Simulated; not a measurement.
# HfH2F2: one candidate of a structure search, part 3 of 3

The task: take a trial cell of HfH2F2 to zero force and stress.

DFT PBE, scalar-relativistic, plane waves, PAW. The steps go on from the part before.

## Step 4: Final relaxation

The end of the coarse run is made exact in the group found at a tolerance of 0.06 Å and reduced to its primitive cell.

Contents of input.yaml:

```yaml
crystal:
  lattice:
    - [-1.7370647611, 1.7370647611, 3.5652730397]
    - [1.7370647611, -1.7370647611, 3.5652730397]
    - [1.7370647611, 1.7370647611, -3.5652730397]
  atoms:
    - { symbol: Hf, position: [0.0, 0.0, 0.0] }
    - { symbol: H, position: [0.5542838549, 0.5542838549, 0.0] }
    - { symbol: H, position: [0.4457161451, 0.4457161451, 0.0] }
    - { symbol: F, position: [0.75, 0.25, 0.5] }
    - { symbol: F, position: [0.25, 0.75, 0.5] }
basis:
  ecutwfc: 420
kpoints:
  mp_grid: { grid: [16, 16, 16] }
hamiltonian:
  xc: pbe
scf:
  occupations: { method: gaussian, width: 0.1 }
output:
  forces: true
  stress: true
  eigenvalues: true
  write_density: true
  write_potential: true
  elf: true
  volumetric_format: npy
relax:
  adjacent_minimum: "off"
  f_tol: 0.01
  max_steps: 80
  cell: { stress_tol: 0.05 }
```

On the command line:

```
$ dft run input.yaml --threads 1 --pin off --max-ram 2560MiB --backend cpu --events-out ev --progress --plain --runs-dir out
```

Log:

```text
Warning: RAYON_NUM_THREADS=1 ignored (pool sized by the plan → 1); use --threads N
Engine: dft, aarch64-unknown-linux-gnu
Pseudopotentials: kind: paw
Pseudopotential: Hf, paw, valence charge 26, recommended cutoff 420 eV (normal), Hf.paw
Pseudopotential: H, paw, valence charge 1, recommended cutoff 420 eV (normal), H.paw
Pseudopotential: F, paw, valence charge 7, recommended cutoff 420 eV (normal), F.paw
Functional definition: PBE
  parameter kappa = 0.804
  parameter beta = 0.06672455060314922
  exchange = pbe_x(kappa = kappa, mu = beta*pi^2/3)
  correlation = pbe_c(beta = beta)
Crystal: 5 atoms, lattice volume = 43.031 Å³
Basis set: ecut = 420 eV, 811 PW (Γ), exchange–correlation on 60×60×60 points (8 copies of the dense FFT grid, shifted against one another)
Bands: 26, of which v1, the nominal top of the filled ones, is band 21 counted from 1 (20 counted from 0)
Symmetry: 16 space group operations
Space group: I4/mmm (ITA 139), of the structure as read, at distance tolerance 3.5e-5 Å
k-points: 349 of 4096
Non-local potential: Hf, projectors of the file, l = 0: 3, l = 1: 2, l = 2: 2, l = 3: 3
Non-local potential: H, projectors of the file, l = 0: 2, l = 1: 1
Non-local potential: F, projectors of the file, l = 0: 2, l = 1: 2, l = 2: 1
PAW form: soft (Blöchl's): semilocal exchange-correlation on the pseudo side does not see the compensation charge
PAW one-centre angular grid: Hf, 590 points (default); XC on 64 Gauss nodes
PAW one-centre angular grid: H, 110 points (default); XC on 64 Gauss nodes
PAW one-centre angular grid: F, 110 points (default); XC on 64 Gauss nodes
Initial density: superposition of atomic densities (neutral atoms: chi_scale 0, normalization atom), corrected by the library's trained network
Initial wavefunctions: pseudopotential atomic-orbital guess
Functional: x = pbe(κ = 0.804, μ = 0.2195149727645171), c = pbe(β = 0.06672455060314922)
SCF iter   1: F=—  HF=-17369.473149 eV  |F-HF|=—  |Δ(HF+E_count)|=         —  Δρ=1.49e-2  dr2=1.19e-1  ethr=1.77e-3  ⟨swp⟩=4.1  Hψ=31754  notcnv=0
preconditioner: auto → Kerker (q_TF=auto, 2.717 Å⁻¹)  [metal: Δε(μ)=0.012 eV  Ē_g=17.438 eV  σ=0.100 eV  W_gap=0.07  n_scr=14 (ndim 8)  ℏωp=35.8 eV  f_vac=0.000  D(μ)=2.51/eV (n_scr^D=30)]
SCF iter   2: F=—  HF=-17369.448596 eV  |F-HF|=—  |Δ(HF+E_count)|=   2.46e-2  Δρ=9.21e-3  dr2=5.46e-2  ethr=2.84e-4  ⟨swp⟩=1.0  Hψ=11866  notcnv=0
SCF iter   3: F=—  HF=-17369.433831 eV  |F-HF|=—  |Δ(HF+E_count)|=   1.48e-2  Δρ=3.78e-3  dr2=9.28e-3  ethr=1.30e-4  ⟨swp⟩=2.3  Hψ=15975  notcnv=0  defer=1
SCF iter   4: F=—  HF=-17369.428681 eV  |F-HF|=—  |Δ(HF+E_count)|=   5.15e-3  Δρ=2.16e-3  dr2=2.08e-3  ethr=2.21e-5  ⟨swp⟩=2.0  Hψ=16376  notcnv=0  defer=14
SCF iter   5: F=—  HF=-17369.428481 eV  |F-HF|=—  |Δ(HF+E_count)|=   2.00e-4  Δρ=9.55e-4  dr2=3.45e-4  ethr=4.96e-6  ⟨swp⟩=2.1  Hψ=14306  notcnv=0  defer=69
SCF iter   6: F=—  HF=-17369.428424 eV  |F-HF|=—  |Δ(HF+E_count)|=   5.71e-5  Δρ=3.72e-4  dr2=5.24e-5  ethr=8.22e-7  ⟨swp⟩=2.0  Hψ=15918  notcnv=0  defer=70
SCF iter   7: F=—  HF=-17369.428436 eV  |F-HF|=—  |Δ(HF+E_count)|=   1.26e-5  Δρ=1.19e-4  dr2=4.06e-6  ethr=1.25e-7  ⟨swp⟩=2.0  Hψ=16273  notcnv=0  defer=119
SCF iter   8: F=—  HF=-17369.428438 eV  |F-HF|=—  |Δ(HF+E_count)|=   1.31e-6  Δρ=2.43e-5  dr2=2.93e-7  ethr=9.66e-9  ⟨swp⟩=2.4  Hψ=16660  notcnv=0  defer=119
SCF iter   9: F=-17369.428438 eV  HF=-17369.428437 eV  |F-HF|=2.92e-9  |Δ(HF+E_count)|=   1.04e-7  Δρ=4.99e-6  dr2=9.32e-9  ethr=2.38e-10  ⟨swp⟩=10.8  Hψ=64678  notcnv=0
SCF 1 converged in 9 iterations: F = -17369.428438 eV  dr2 = 9.32e-9
relax step   1: F+E_penalty+E_count = -17369.42843750 eV  Δ(F+E_penalty+E_count) = +0.000e0 eV  max|allowed force component| = 5.576e-3 eV/Å  Δτ_max = 0.0000 Å  P = +0.083 GPa  Ω = 43.031 Å³  (9 SCF iters, dr2 threshold 1.00e-7 eV, accepted)
Crystal: 5 atoms, lattice volume = 43.115 Å³
Initial density: handed on by an earlier stage of this run
Initial wavefunctions: those handed on with the density
iter 1 solved again at ethr=1.01e-6 eV; its pass at ethr=3.10e-3 eV (dr2=4.23e-4 eV) is discarded
SCF iter   1: F=—  HF=-17369.428261 eV  |F-HF|=—  |Δ(HF+E_count)|=         —  Δρ=1.05e-3  dr2=4.27e-4  ethr=1.01e-6  ⟨swp⟩=2.0  Hψ=41471  notcnv=0
preconditioner: auto → Kerker (q_TF=auto, 2.716 Å⁻¹)  [metal: Δε(μ)=0.001 eV  Ē_g=17.464 eV  σ=0.100 eV  W_gap=0.00  n_scr=14 (ndim 8)  ℏωp=35.8 eV  f_vac=0.001  D(μ)=2.76/eV (n_scr^D=30)]
SCF iter   2: F=—  HF=-17369.428178 eV  |F-HF|=—  |Δ(HF+E_count)|=   8.24e-5  Δρ=5.34e-4  dr2=1.45e-4  ethr=1.01e-6  ⟨swp⟩=1.0  Hψ=9074  notcnv=0
SCF iter   3: F=—  HF=-17369.428136 eV  |F-HF|=—  |Δ(HF+E_count)|=   4.25e-5  Δρ=1.25e-4  dr2=1.24e-5  ethr=3.45e-7  ⟨swp⟩=1.6  Hψ=13109  notcnv=0
SCF iter   4: F=—  HF=-17369.428138 eV  |F-HF|=—  |Δ(HF+E_count)|=   2.60e-6  Δρ=8.56e-5  dr2=3.25e-6  ethr=2.96e-8  ⟨swp⟩=2.0  Hψ=16148  notcnv=0
SCF iter   5: F=—  HF=-17369.428135 eV  |F-HF|=—  |Δ(HF+E_count)|=   3.71e-6  Δρ=4.27e-5  dr2=5.11e-7  ethr=7.73e-9  ⟨swp⟩=2.1  Hψ=16675  notcnv=0
SCF iter   6: F=—  HF=-17369.428135 eV  |F-HF|=—  |Δ(HF+E_count)|=   1.05e-7  Δρ=2.19e-5  dr2=1.34e-7  ethr=2.90e-10  ⟨swp⟩=8.8  Hψ=63491  notcnv=0
SCF iter   7: F=-17369.428135 eV  HF=-17369.428135 eV  |F-HF|=5.79e-9  |Δ(HF+E_count)|=   9.47e-9  Δρ=5.16e-6  dr2=5.64e-9  ethr=2.90e-10  ⟨swp⟩=8.4  Hψ=58263  notcnv=0
SCF 2 converged in 7 iterations: F = -17369.428135 eV  dr2 = 5.64e-9
relax step   2: F+E_penalty+E_count = -17369.42813479 eV  Δ(F+E_penalty+E_count) = +3.027e-4 eV  max|allowed force component| = 1.112e-2 eV/Å  Δτ_max = 0.0008 Å  P = -0.093 GPa  Ω = 43.115 Å³  energy of the carried Pulay correction = -4.025e-4 eV  (7 SCF iters, dr2 threshold 1.22e-7 eV, accepted)
Crystal: 5 atoms, lattice volume = 43.076 Å³
iter 1 solved again at ethr=1.05e-7 eV; its pass at ethr=3.10e-3 eV (dr2=4.41e-5 eV) is discarded
SCF iter   1: F=—  HF=-17369.428346 eV  |F-HF|=—  |Δ(HF+E_count)|=         —  Δρ=2.98e-4  dr2=4.43e-5  ethr=1.05e-7  ⟨swp⟩=2.0  Hψ=40942  notcnv=0
preconditioner: auto → Kerker (q_TF=auto, 2.717 Å⁻¹)  [metal: Δε(μ)=0.000 eV  Ē_g=17.465 eV  σ=0.100 eV  W_gap=0.00  n_scr=14 (ndim 8)  ℏωp=35.8 eV  f_vac=0.001  D(μ)=2.76/eV (n_scr^D=30)]
SCF iter   2: F=—  HF=-17369.428346 eV  |F-HF|=—  |Δ(HF+E_count)|=   6.99e-7  Δρ=1.56e-4  dr2=1.57e-5  ethr=1.05e-7  ⟨swp⟩=1.0  Hψ=9077  notcnv=0
SCF iter   3: F=—  HF=-17369.428338 eV  |F-HF|=—  |Δ(HF+E_count)|=   8.32e-6  Δρ=7.31e-5  dr2=3.49e-6  ethr=3.74e-8  ⟨swp⟩=2.9  Hψ=16582  notcnv=0
SCF iter   4: F=—  HF=-17369.428337 eV  |F-HF|=—  |Δ(HF+E_count)|=   1.09e-6  Δρ=3.30e-5  dr2=6.31e-7  ethr=8.31e-9  ⟨swp⟩=2.0  Hψ=14242  notcnv=0
SCF iter   5: F=—  HF=-17369.428337 eV  |F-HF|=—  |Δ(HF+E_count)|=   1.66e-7  Δρ=1.82e-5  dr2=9.17e-8  ethr=1.50e-9  ⟨swp⟩=2.3  Hψ=14809  notcnv=0
SCF iter   6: F=-17369.428337 eV  HF=-17369.428337 eV  |F-HF|=4.43e-9  |Δ(HF+E_count)|=   3.28e-8  Δρ=7.44e-6  dr2=1.26e-8  ethr=9.93e-11  ⟨swp⟩=8.0  Hψ=56246  notcnv=0
SCF 3 converged in 6 iterations: F = -17369.428337 eV  dr2 = 1.26e-8
relax step   3: F+E_penalty+E_count = -17369.42833684 eV  Δ(F+E_penalty+E_count) = -2.021e-4 eV  max|allowed force component| = 1.322e-3 eV/Å  Δτ_max = 0.0003 Å  P = +0.005 GPa  Ω = 43.076 Å³  energy of the carried Pulay correction = -2.259e-4 eV  (6 SCF iters, dr2 threshold 4.17e-8 eV, accepted)
Initial wavefunctions: pseudopotential atomic-orbital guess (no wavefunctions were taken with the density)
iter 1 solved again at ethr=1.82e-8 eV; its pass at ethr=3.10e-3 eV (dr2=7.64e-6 eV) is discarded
SCF iter   1: F=—  HF=-17369.428550 eV  |F-HF|=—  |Δ(HF+E_count)|=         —  Δρ=2.41e-5  dr2=4.32e-8  ethr=1.82e-8  ⟨swp⟩=3.3  Hψ=59394  notcnv=0
preconditioner: auto → Kerker (q_TF=auto, 2.717 Å⁻¹)  [metal: Δε(μ)=0.004 eV  Ē_g=17.466 eV  σ=0.100 eV  W_gap=0.02  n_scr=14 (ndim 8)  ℏωp=35.8 eV  f_vac=0.000  D(μ)=2.76/eV (n_scr^D=30)]
SCF iter   2: F=—  HF=-17369.428558 eV  |F-HF|=—  |Δ(HF+E_count)|=   8.53e-6  Δρ=1.21e-5  dr2=1.25e-8  ethr=1.03e-10  ⟨swp⟩=2.0  Hψ=15800  notcnv=0
SCF iter   3: F=—  HF=-17369.428558 eV  |F-HF|=—  |Δ(HF+E_count)|=   2.50e-8  Δρ=3.98e-6  dr2=2.30e-9  ethr=2.98e-11  ⟨swp⟩=2.0  Hψ=13998  notcnv=0
SCF iter   4: F=—  HF=-17369.428558 eV  |F-HF|=—  |Δ(HF+E_count)|=   2.46e-9  Δρ=1.05e-6  dr2=4.63e-10  ethr=5.47e-12  ⟨swp⟩=2.0  Hψ=16435  notcnv=0
SCF iter   5: F=—  HF=-17369.428558 eV  |F-HF|=—  |Δ(HF+E_count)|=  7.64e-11  Δρ=6.02e-7  dr2=1.74e-10  ethr=1.10e-12  ⟨swp⟩=2.7  Hψ=17177  notcnv=0
SCF iter   6: F=-17369.428558 eV  HF=-17369.428558 eV  |F-HF|=0.00e0  |Δ(HF+E_count)|=  2.91e-11  Δρ=1.22e-7  dr2=8.63e-12  ethr=1.00e-12  ⟨swp⟩=4.2  Hψ=46074  notcnv=0
SCF 4 converged in 6 iterations: F = -17369.428558 eV  dr2 = 8.63e-12
relax step   4: F+E_penalty+E_count = -17369.42855832 eV  Δ(F+E_penalty+E_count) = -2.215e-4 eV  max|allowed force component| = 1.406e-3 eV/Å  Δτ_max = 0.0000 Å  P = +0.016 GPa  Ω = 43.076 Å³  stress off target by 2.50e-2 GPa  SCF on the basis re-selected at this cell (its energy is not comparable with the rows above)  (6 SCF iters)
basis re-selected at this cell: Δ(F+E_penalty+E_count) = -2.215e-4 eV, ΔP = +0.011 GPa vs the last step (what re-selecting the basis moved, of the pressure what is left beyond the Pulay correction that the steps carried, after the strain that the cell walked since its last selection, with what the two solves' SCF thresholds leave and, on support functions, any second-order correction that the steps lacked; it is no measure of the basis error at this ecutwfc). This SCF's stress stands 2.50e-2 GPa from its target on what of the cell is left free (relax.cell.stress_tol is 5.00e-2 GPa) and its largest allowed force component is 1.41e-3 eV/Å (relax.f_tol is 1.00e-2 eV/Å): within both
SCF converged after 6 iterations
Free energy (F): -17369.428558 eV
Harris-Foulkes:  -17369.428558 eV  (|F-HF|=0.00e0)
Internal energy: -17369.414774 eV  (E = F + TS)
E sigma→0 (E₀):  -17369.421666 eV
Entropy (-TS):   -0.013784 eV (-2.757 meV/atom)
Fermi energy:    15.556124 eV
--- Per-component energies (eV) ---
  E_band       = -102.711206
  E_kinetic    = 862.402840
  E_local      = -6528.764401  (includes V_loc(G=0)·N_el)
  E_nonlocal   = -1096.172163
  E_hartree    = 2926.947166
  E_xc         = -476.014114
  E_vxc        = -492.220039  (∫ρ·V_xc dr)
  E_paw        = -7325.818158  (= ΣΔE_a)
  E_vpaw       = 1298.146641  (= ΣTr[D̂ρ^β])
  E_aug_tail   = 0.001667  (compensation charges beyond the density's cutoff)
  E_ewald      = -5731.997610
  E_smearing   = -0.013784  (= −TS)
  E_closure    = 0.000000  (closes the sum)
  Σ components = -17369.428558   (vs F -17369.428558, Δ=0.00e0)
--- Forces (eV/Å), atoms counted from 1 ---
  atom   1  Hf    -0.00000000    -0.00000000    -0.00000000
  atom   2  H     -0.00000000     0.00000000    -0.00140566
  atom   3  H      0.00000000    -0.00000000     0.00140566
  atom   4  F      0.00000000    -0.00000000     0.00000000
  atom   5  F     -0.00000000     0.00000000    -0.00000000
  max |Σ_I F_I| component: 1.73e-18 eV/Å
--- Stress (GPa, compression-positive) ---
        0.025024      -0.000000      -0.000000
       -0.000000       0.025024       0.000000
       -0.000000       0.000000      -0.002630
  P = ⅓ Tr σ = 0.0158 GPa (0.158 kbar)
--- Band table (eV; the first three rows and the last of 349) ---
  k-point 0: bands = ["-48.9065", "-17.7404", "-17.3433", "-17.3433", "-11.6248", "-10.2835", "1.1060", "1.1172", "1.1172", "1.1213", "1.1436", "1.2126", "1.2126", "4.3949", "6.2349", "6.2349", "6.8422", "6.8972", "9.1017", "9.1017", "15.5113", "16.0497", "17.0005", "18.0128", "18.1515", "18.1515"]
  k-point 1: bands = ["-48.9060", "-17.7397", "-17.3535", "-17.3493", "-11.5923", "-10.3088", "1.1068", "1.1158", "1.1170", "1.1208", "1.1430", "1.2118", "1.2124", "4.4330", "6.1769", "6.3381", "6.8835", "6.9031", "8.9487", "9.1118", "15.5691", "16.0949", "16.7426", "17.8317", "18.0935", "18.1358"]
  k-point 2: bands = ["-48.9048", "-17.7377", "-17.3818", "-17.3664", "-11.4993", "-10.3797", "1.1092", "1.1126", "1.1166", "1.1195", "1.1415", "1.2097", "1.2118", "4.5129", "6.0534", "6.6367", "6.9217", "6.9603", "8.5631", "9.1407", "15.4710", "16.2275", "16.2338", "17.9141", "17.9250", "18.0998"]
  k-point 348: bands = ["-48.9054", "-17.9018", "-17.3526", "-17.3526", "-11.2298", "-10.3247", "1.1027", "1.1079", "1.1079", "1.1193", "1.1207", "1.2118", "1.2118", "2.7495", "6.6885", "6.6885", "7.9991", "8.3142", "8.9412", "8.9412", "14.0723", "16.3969", "16.9086", "16.9086", "17.2051", "17.4319"]
--- Relaxed structure (3 steps of the walk, 3 accepted, 1 SCFs on fresh bases) ---
  F+E_penalty+E_count = -17369.42855832 eV   max|allowed force component| = 1.406e-3 eV/Å   (the final SCF, on the basis selected at the relaxed cell)
  cell:  # Å, volume = 43.0762 Å³
    - [-1.739513042707612, 1.739513042707612, 3.558954126448524]
    - [1.739513042707612, -1.739513042707612, 3.558954126448524]
    - [1.739513042707612, 1.739513042707612, -3.558954126448524]
  atoms:
    - { symbol: Hf, position: [-7.602518519708763e-21, -7.602518519708761e-21, 5.283775306919626e-36] }
    - { symbol: H, position: [0.5543488039499419, 0.5543488039499419, -7.709114792063061e-36] }
    - { symbol: H, position: [0.44565119605005815, 0.44565119605005815, -7.709114792063061e-36] }
    - { symbol: F, position: [0.75, 0.25, 0.49999999999999994] }
    - { symbol: F, position: [0.25, 0.75, 0.49999999999999994] }
```

Wall time 98 s (1 thread of Arm Neoverse V1, shared host); peak memory 0.59 GiB.

Step by step:

```
step  E - E(step 1) (eV/cell)  largest force component (eV/Å)  pressure (GPa)  volume (Å³)
   1                   0.0000                          0.0056            0.08        43.03
   2                   0.0003                          0.0111           -0.09        43.11
   3                   0.0001                          0.0013            0.00        43.08
   4                  -0.0001                          0.0014            0.02        43.08
```

Step 1 is the start. Step 4 repeats the geometry before it on a plane-wave basis chosen anew for that cell, so its energy need not be comparable with the rows above.

Lengths and angles in the start's conventional setting:

|  | before | after | change |
| --- | --- | --- | --- |
| a (Å) | 3.474 | 3.479 | +0.1 % |
| b (Å) | 3.474 | 3.479 | +0.1 % |
| c (Å) | 7.131 | 7.118 | -0.2 % |
| volume (Å³/atom) | 8.61 | 8.62 | +0.1 % |
| shortest distance (Å) | 0.774 | 0.774 | -0.1 % |
| space group (0.01 Å) | I4/mmm | I4/mmm | same |

The run keeps the 16 symmetry operations of the start, so it could not have lowered the symmetry.

The maps below are laid out on this run's own conventional cell (a, b, c = 3.479, 3.479, 7.118 Å).

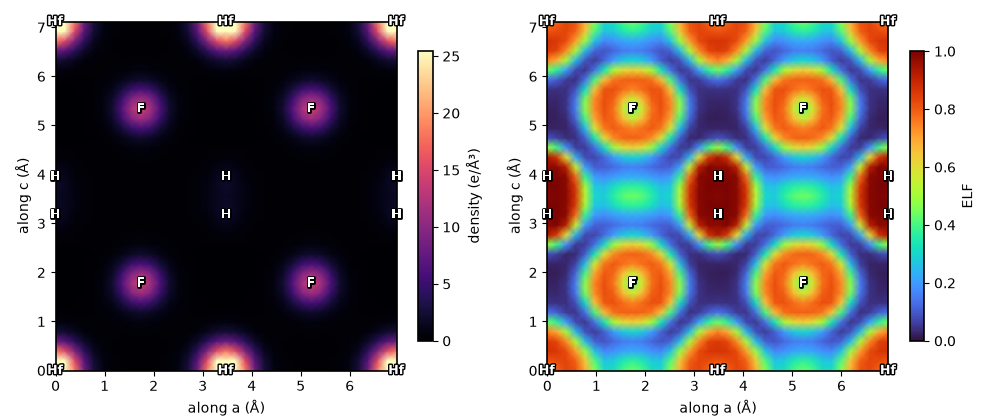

Density (left) and ELF (right) in a lattice plane of the grid's cell (edges 3.48 and 7.12 Å, at 0.000 of the third edge), which holds Hf and H and F. Only atoms in the plane are labelled; the density scale stops at 25.44 e/Å³. Both are smooth fields of the valence electrons: close to the nuclei they are not physical.

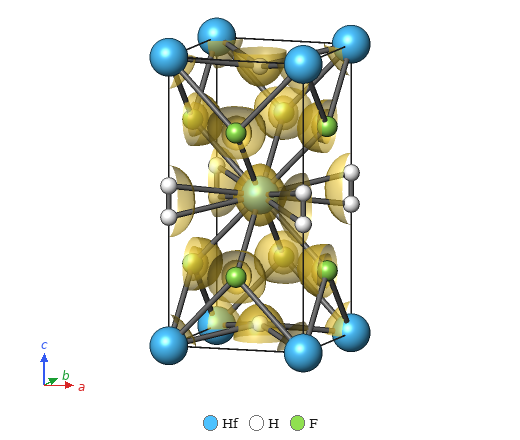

Surface of ELF = 0.76, drawn in one cell.

The highest ELF values outside the cores: 1.00 at H; 0.82 in the shell around F, 0.6 Å from F.

## Step 5: Changing settings: pseudopotentials.kind paw, pseudopotentials.source jth

Contents of input.yaml:

```yaml
crystal:
  lattice:
    - [-1.7395130427, 1.7395130427, 3.5589541264]
    - [1.7395130427, -1.7395130427, 3.5589541264]
    - [1.7395130427, 1.7395130427, -3.5589541264]
  atoms:
    - { symbol: Hf, position: [0.0, 0.0, 0.0] }
    - { symbol: H, position: [0.5543488039, 0.5543488039, 0.0] }
    - { symbol: H, position: [0.4456511961, 0.4456511961, 0.0] }
    - { symbol: F, position: [0.75, 0.25, 0.5] }
    - { symbol: F, position: [0.25, 0.75, 0.5] }
basis:
  ecutwfc: 420
kpoints:
  mp_grid: { grid: [16, 16, 16] }
hamiltonian:
  xc: pbe
  pseudopotentials: { kind: paw, source: jth }
scf:
  occupations: { method: gaussian, width: 0.1 }
output:
  forces: true
  eigenvalues: true
  stress: true
```

On the command line:

```
$ dft run input.yaml --threads 1 --pin off --max-ram 2560MiB --backend cpu --events-out ev --progress --plain --runs-dir out
```

Log (excerpt; [...] marks lines left out):

```text
Warning: basis.ecutwfc = 420 eV is below the records' recommended 1500 eV, and the density's cutoff is lower with it unless basis.ecutrho_ratio is high enough to keep the records' density cutoff: compare with a run at a higher cutoff
Warning: <dir> the checks of this Hf dataset prove no rule for summing its radial tables, as where they were carried onto another mesh than they were made on, and Gregory's rule is taken, under which a leading mesh point left out moves its sums only by what lay on the interval it spanned. [...]
Warning: <dir> the checks of this H dataset prove no rule for summing its radial tables, as where they were carried onto another mesh than they were made on, and Gregory's rule is taken, under which a leading mesh point left out moves its sums only by what lay on the interval it spanned. [...]
Warning: <dir> the checks of this F dataset prove no rule for summing its radial tables, as where they were carried onto another mesh than they were made on, and Gregory's rule is taken, under which a leading mesh point left out moves its sums only by what lay on the interval it spanned. [...]
Warning: RAYON_NUM_THREADS=1 ignored (pool sized by the plan → 1); use --threads N
[...]
SCF converged after 9 iterations
Free energy (F): -11119.717712 eV
[...]
E sigma→0 (E₀):  -11119.710824 eV
Entropy (-TS):   -0.013776 eV (-2.755 meV/atom)
Fermi energy:    13.049749 eV
[...]
--- Forces (eV/Å), atoms counted from 1 ---
  atom   1  Hf     0.00000000     0.00000000     0.00000000
  atom   2  H      0.00000000     0.00000000     0.06925289
  atom   3  H      0.00000000     0.00000000    -0.06925289
  atom   4  F     -0.00000000     0.00000000     0.00000000
  atom   5  F     -0.00000000     0.00000000     0.00000000
[...]
--- Stress (GPa, compression-positive) ---
       -0.727601      -0.000000       0.000000
       -0.000000      -0.727601       0.000000
        0.000000       0.000000      -1.268948
  P = ⅓ Tr σ = -0.9081 GPa (-9.081 kbar)
--- Band table (eV; the first three rows and the last of 349) ---
  k-point 0: bands = ["-51.5344", "-20.3199", "-19.9062", "-19.9062", "-14.1762", "-12.8354", "1.9049", "3.7344", "3.7344", "4.3542", "4.4153", "6.6266", "6.6266", "12.9999", "13.5569", "14.4987", "15.4921", "15.6376", "15.6376"]
[...]
```

Wall time 18 s (1 thread of Arm Neoverse V1, shared host); peak memory 0.46 GiB.

| run | ending | energy change | pressure (GPa) | gap (eV) | force (eV/Å) | cycles | time |
| --- | --- | --- | --- | --- | --- | --- | --- |
| step 4 | converged | - | 0.0 | 0.00 | 0.00 | - | 98 s |
| variant | converged | not comparable | -0.9 | 0.00 | 0.07 | 9 | 18 s |

After a change of potentials the difference of the totals has no physical meaning; the pressure goes from 0.0 to -0.9 GPa and the largest force goes from 0.00 to 0.07 eV/Å. The cutoff is far under what these potentials recommend, so these values carry a basis error that can be large.

## Step 6: Outcome

The summary covers parts 1 to 3. Changes of volume or cell count from the first structure of part 1.

| quantity | value |
| --- | --- |
| symmetry at the end (tolerance 0.05 Å) | space group I4/mmm (No. 139) |
| conventional cell | a = 3.479 Å, b = 3.479 Å, c = 7.118 Å, α = 90.00°, β = 90.00°, γ = 90.00° |
| volume | 8.62 Å³/atom |
| energy over the elements (uncorrected; H, N, O, F and Cl as molecules) | -1.03 eV/atom |
| gap on the mesh | none (metal) |

**Reading.** The space group I4/mmm (No. 139) is kept, and the volume per atom shrinks by 19.0 % from the first guess. It lies below the elements, which doesn't yet make it stable: competing phases were not computed in this session. No finished test with a distortion of lower symmetry is shown, so the end may be a saddle point. Spin-orbit coupling is left out for Hf.
